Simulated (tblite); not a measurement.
# GFN1-xTB run of C4H11N (butylamine)

What is the electronic atomisation energy of C4H11N (butylamine) at GFN1-xTB? Input form: a Python script.

Program for the calculation: tblite 0.8.0.

13 further runs of the same task are left out: 13 set aside as unsound or not needed.

**Measured values to compare with.**

From CRC Handbook of Chemistry and Physics, for the gas at 298.15 K: atomisation enthalpy 5829.8 kJ/mol.

The results are compared with them further down.

## Step 1: The structure to begin with

C4H11N: 16 atoms, total charge 0, spin state singlet. As SMILES, `CCCCN`. The shape was relaxed beforehand at GFN1-xTB. This is one conformer, not always the lowest.

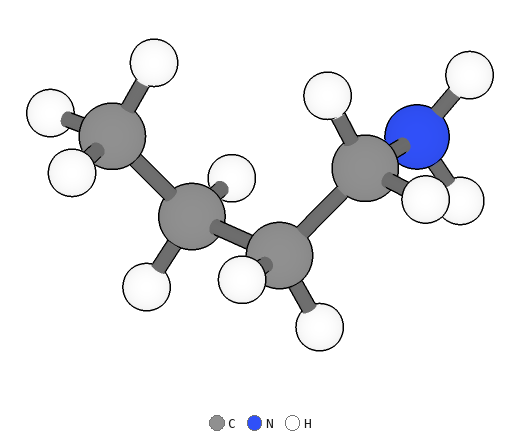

The structure, seen from a chosen angle (carbon grey, nitrogen blue, hydrogen white).

## Step 2: The harmonic vibrations at GFN1-xTB

Contents of molecule.xyz:

```xyz
16
start geometry
C     -1.361715     0.050031     1.433998
C     -0.810621     0.837554     0.245828
C     -0.383419    -0.065060    -0.918321
C      0.928165    -0.797490    -0.630466
N      1.986437     0.177415    -0.368402
H     -0.604053    -0.616366     1.848001
H     -2.221522    -0.550217     1.131373
H     -1.679298     0.736437     2.219855
H      0.053665     1.428225     0.567956
H     -1.579280     1.532704    -0.107516
H     -0.251710     0.552049    -1.813581
H     -1.167050    -0.799140    -1.132399
H      0.824461    -1.432782     0.255225
H      1.186377    -1.442200    -1.486019
H      2.832209    -0.317831    -0.109300
H      2.174152     0.696969    -1.219333
```

Contents of script.py:

```python
import json
import numpy as np
from tblite.interface import Calculator
from tblite.interface import symbols_to_numbers
from ase.data import atomic_masses

symbols = list(map(str, np.loadtxt("molecule.xyz", skiprows=2, usecols=0, dtype=str, ndmin=1)))
numbers = np.array(symbols_to_numbers(symbols))
positions = np.loadtxt("molecule.xyz", skiprows=2, usecols=(1, 2, 3), ndmin=2) / 0.5291772

tb = Calculator("GFN1-xTB", numbers, positions, charge=0, uhf=0)
tb.set("verbosity", 0)
tb.set("accuracy", 0.01)
sp = tb.singlepoint()
h = 0.005  # bohr
n = positions.size
H, D = np.zeros((n, n)), np.zeros((n, 3))
for a in range(n):
    g, d = [], []
    for sign in (1, -1):
        x = positions.ravel().copy()
        x[a] += sign * h
        tb.update(x.reshape(-1, 3))
        y = tb.singlepoint()
        g.append(y.get('gradient').ravel())
        d.append(y.get('dipole'))
    H[a], D[a] = (g[0] - g[1]) / (2 * h), (d[0] - d[1]) / (2 * h)
mass = np.repeat(atomic_masses[numbers], 3)
H = (H + H.T) / 2 / np.sqrt(np.outer(mass, mass))
# project out translations and rotations
com = positions - atomic_masses[numbers] @ positions / atomic_masses[numbers].sum()
T = [np.tile(v, len(numbers)) for v in np.eye(3)] + [np.cross(com, v).ravel() for v in np.eye(3)]
U, sv, _ = np.linalg.svd((np.array(T) * np.sqrt(mass)).T)
Q = U[:, (sv > 1e-3 * sv.max()).sum():]
w, V = np.linalg.eigh(Q.T @ H @ Q)
freq = np.sign(w) * np.sqrt(np.abs(w)) * 5140.487
inten = (((Q @ V).T / np.sqrt(mass)) @ D) ** 2
inten = inten.sum(axis=1) * 974.88
print(f"E = {sp.get('energy'):.8f} Eh, max gradient {np.abs(sp.get('gradient')).max():.2e} Eh/bohr")
print("mode   frequency/cm^-1   IR/(km/mol)")
for i, (v, s) in enumerate(zip(freq, inten), 1):
    print(f"{i:4d} {v:14.2f} {s:14.3f}")
zpe = freq[freq > 0].sum() / 2 / 219474.63
print(f"imaginary modes: {(freq < -10).sum()}, zero-point energy {zpe:.6f} Eh = {zpe * 27.211386:.4f} eV")
out = {k: np.asarray(sp.get(k)).tolist() for k in ("energy", "gradient", "charges", "dipole", "orbital-energies", "orbital-occupations")}
out.update(symbols=symbols, positions=(positions * 0.529177210903).tolist(), frequencies=freq.tolist(), intensities=inten.tolist(), zpe=zpe)
json.dump(out, open("results.json", "w"))
```

Started as:

```console
$ python script.py
```

The log of the run:

```text
E = -17.60576450 Eh, max gradient 2.20e-05 Eh/bohr
mode   frequency/cm^-1   IR/(km/mol)
   1          67.28          0.902
   2         142.40          3.979
   3         200.95         38.588
   4         225.79         47.332
   5         264.70          0.383
   6         378.45          3.705
   7         476.22          2.791
   8         765.89         17.415
   9         816.90         44.649
  10         882.84          3.169
  11         902.61        133.647
  12         958.87         12.001
  13         993.50         34.918
  14        1033.74          0.689
  15        1055.48          4.225
  16        1111.84          7.212
  17        1130.20         25.998
  18        1173.97         16.881
  19        1235.54         14.102
  20        1267.68         14.104
  21        1271.71          3.055
  22        1340.08          0.323
  23        1354.23          0.647
  24        1365.54          4.906
  25        1398.27         11.432
  26        1465.28          2.788
  27        1469.72          3.609
  28        1476.24          4.778
  29        1484.45         11.406
  30        1486.01          6.425
  31        1567.43         83.053
  32        2927.57         56.602
  33        3002.12         17.401
  34        3007.92         16.997
  35        3019.75          9.122
  36        3028.33         52.688
  37        3029.52          5.737
  38        3032.44         29.650
  39        3070.97         27.648
  40        3075.32         24.762
  41        3423.99          6.420
  42        3499.96          2.512
imaginary modes: 0, zero-point energy 0.147811 Eh = 4.0222 eV
```

It took 2.5 s on 1 thread of Intel Xeon at 2.50GHz (Skylake/Cascade Lake), shared host.

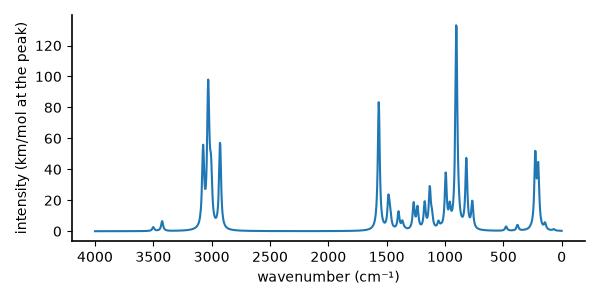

Harmonic infrared spectrum, unscaled, lines broadened by 10 cm⁻¹.

## Step 3: The C atom: the energy at GFN1-xTB

Contents of script.py:

```python
import json
import numpy as np
from tblite.interface import Calculator

symbols = ["C"]
numbers = np.array([6])
positions = np.array([  # bohr
    [0.000000, 0.000000, 0.000000],
])

calculator = Calculator("GFN1-xTB", numbers, positions, charge=0, uhf=2)
calculator.set("verbosity", 0)
calculator.set("accuracy", 0.1)
calculator.add("spin-polarization", 1.0)
result = calculator.singlepoint()

print(f"total energy: {result.get('energy') * 627.5095:.8f} kcal/mol")
eps = np.atleast_2d(result.get("orbital-energies")) * 27.211386
occ = np.atleast_2d(result.get("orbital-occupations"))
filled = occ.sum(axis=0) if eps.shape[0] == 1 else occ[0]
homo = np.nonzero(filled > 0.5)[0].max()
print(f"HOMO {eps[0, homo]:.4f} eV")
if homo + 1 < eps.shape[1]:
    print(f"LUMO {eps[0, homo + 1]:.4f} eV, gap {eps[0, homo + 1] - eps[0, homo]:.4f} eV")
mu = result.get("dipole") * 2.541746
print(f"Dipole moment: {np.linalg.norm(mu):.4f} D, components " + " ".join(f"{c:.4f}" for c in mu))
q = result.get("charges")
print("Charges:", " ".join(f"{s}{i + 1}={c:+.4f}" for i, (s, c) in enumerate(zip(symbols, q))))
out = {k: np.asarray(result.get(k)).tolist() for k in ("energy", "gradient", "charges", "dipole", "orbital-energies", "orbital-occupations")}
out.update(symbols=symbols, positions=(positions * 0.529177210903).tolist())
json.dump(out, open("results.json", "w"))
```

Started as:

```console
$ python script.py
```

The log of the run:

```text
total energy: -1119.89851391 kcal/mol
HOMO -11.2868 eV
Dipole moment: 0.0000 D, components 0.0000 0.0000 0.0000
Charges: C1=+0.0000
```

It took 0.56 s on 1 thread of Intel Xeon at 2.50GHz (Skylake/Cascade Lake), shared host.

## Step 4: The H atom: the energy at GFN1-xTB

Contents of calc.py:

```python
"""GFN1-xTB single point"""
import json
import numpy as np
from tblite.interface import Calculator

symbols = ["H"]
numbers = np.array([1])
positions = np.array([  # bohr
    [0.000000, 0.000000, 0.000000],
])

calc = Calculator("GFN1-xTB", numbers, positions, charge=0, uhf=1)
calc.set("verbosity", 0)
calc.set("accuracy", 0.1)
calc.add("spin-polarization", 1.0)
res = calc.singlepoint()

print(f"total energy: {res.get('energy') * 2625.4996:.8f} kJ/mol")
eps = np.atleast_2d(res.get("orbital-energies")) * 27.211386
occ = np.atleast_2d(res.get("orbital-occupations"))
filled = occ.sum(axis=0) if eps.shape[0] == 1 else occ[0]
homo = np.nonzero(filled > 0.5)[0].max()
print(f"HOMO {eps[0, homo]:.4f} eV")
if homo + 1 < eps.shape[1]:
    print(f"LUMO {eps[0, homo + 1]:.4f} eV, gap {eps[0, homo + 1] - eps[0, homo]:.4f} eV")
mu = res.get("dipole") * 2.541746
print(f"dipole: {np.linalg.norm(mu):.4f} D, components " + " ".join(f"{c:.4f}" for c in mu))
q = res.get("charges")
print("Charges:", " ".join(f"{s}{i + 1}={c:+.4f}" for i, (s, c) in enumerate(zip(symbols, q))))
out = {k: np.asarray(res.get(k)).tolist() for k in ("energy", "gradient", "charges", "dipole", "orbital-energies", "orbital-occupations")}
out.update(symbols=symbols, positions=(positions * 0.529177210903).tolist())
json.dump(out, open("results.json", "w"))
```

Started as:

```console
$ python calc.py
```

The log of the run:

```text
total energy: -1147.97862905 kJ/mol
HOMO -12.8725 eV
LUMO -4.1209 eV, gap 8.7516 eV
dipole: 0.0000 D, components 0.0000 0.0000 0.0000
Charges: H1=+0.0000
```

It took 0.48 s on 1 thread of Intel Xeon at 2.50GHz (Skylake/Cascade Lake), shared host.

## Step 5: The N atom: a single-point energy at GFN1-xTB

Contents of xtb_job.py:

```python
"""GFN1-xTB single point"""
import json
import numpy as np
from tblite.interface import Calculator
from tblite.interface import symbols_to_numbers

geometry = """
N      0.000000     0.000000     0.000000
"""
lines = [l.split() for l in geometry.strip().splitlines()]
symbols = [l[0] for l in lines]
numbers = np.array(symbols_to_numbers(symbols))
positions = np.array([l[1:4] for l in lines], float) / 0.529177210903

tb = Calculator("GFN1-xTB", numbers, positions, charge=0, uhf=3)
tb.set("verbosity", 0)
tb.set("accuracy", 0.1)
tb.add("spin-polarization", 1.0)
result = tb.singlepoint()

print(f"E(total): {result.get('energy') * 2625.4996:.8f} kJ/mol")
eps = np.atleast_2d(result.get("orbital-energies")) * 27.211386
occ = np.atleast_2d(result.get("orbital-occupations"))
filled = occ.sum(axis=0) if eps.shape[0] == 1 else occ[0]
homo = np.nonzero(filled > 0.5)[0].max()
print("  MO   occupation   energy/eV")
for i in range(max(0, homo - 4), min(eps.shape[1], homo + 5)):
    print(f"{i + 1:4d} {filled[i]:10.4f} {eps[0, i]:12.4f}")
mu = result.get("dipole") * 2.541746
print(f"|mu|: {np.linalg.norm(mu):.4f} D, components " + " ".join(f"{c:.4f}" for c in mu))
q = result.get("charges")
print("Charges:", " ".join(f"{s}{i + 1}={c:+.4f}" for i, (s, c) in enumerate(zip(symbols, q))))
out = {k: np.asarray(result.get(k)).tolist() for k in ("energy", "gradient", "charges", "dipole", "orbital-energies", "orbital-occupations")}
out.update(symbols=symbols, positions=(positions * 0.529177210903).tolist())
json.dump(out, open("results.json", "w"))
```

Started as:

```console
$ python xtb_job.py
```

The log of the run:

```text
E(total): -7902.18384479 kJ/mol
  MO   occupation   energy/eV
   1     1.0000     -22.3029
   2     1.0000     -14.9669
   3     1.0000     -14.9669
   4     1.0000     -14.9669
|mu|: 0.0000 D, components 0.0000 0.0000 0.0000
Charges: N1=+0.0000
```

It took 0.38 s on 1 thread of Intel Xeon at 2.50GHz (Skylake/Cascade Lake), shared host.

## Step 6: What came out

At GFN1-xTB:

| quantity | value |
| --- | --- |
| molecule: total energy | -17.60576 Eh |
| molecule: dipole moment | 1.89 D |
| molecule: HOMO energy | -10.91 eV |
| molecule: LUMO energy | -3.42 eV |
| molecule: HOMO–LUMO gap | 7.49 eV |
| molecule: largest force on an atom | 0.002 eV/Å |
| molecule: lowest harmonic wavenumber | 67 cm⁻¹ |
| molecule: highest harmonic wavenumber | 3500 cm⁻¹ |
| molecule: zero-point energy | 388.1 kJ/mol |
| C atom: total energy | -1.78467 Eh |
| C atom: dipole moment | 0.00 D |
| C atom: HOMO energy (as the program lists it) | -11.29 eV |
| C atom: largest force on an atom | 0.000 eV/Å |
| H atom: total energy | -0.43724 Eh |
| H atom: dipole moment | 0.00 D |
| H atom: HOMO energy (as the program lists it) | -12.87 eV |
| H atom: largest force on an atom | 0.000 eV/Å |
| N atom: total energy | -3.00978 Eh |
| N atom: dipole moment | 0.00 D |
| N atom: HOMO energy (as the program lists it) | -14.97 eV |
| N atom: largest force on an atom | 0.000 eV/Å |
| electronic atomisation energy | 72.046 eV |

Taking the molecule apart into free atoms costs 72.05 eV (1661 kcal/mol), before zero-point energy and without spin-orbit coupling. With the thermal term of GFN1-xTB and the atoms' spin-orbit lowering this is an atomisation enthalpy of 6642 kJ/mol at 298 K; the measured one is 5830 kJ/mol (CRC Handbook of Chemistry and Physics), an error of +812 kJ/mol. Tight-binding and semi-empirical models aren't fitted to free atoms, so this value can be far from the true one. All 42 modes (molecule) are real, so the shape is a minimum at this level.
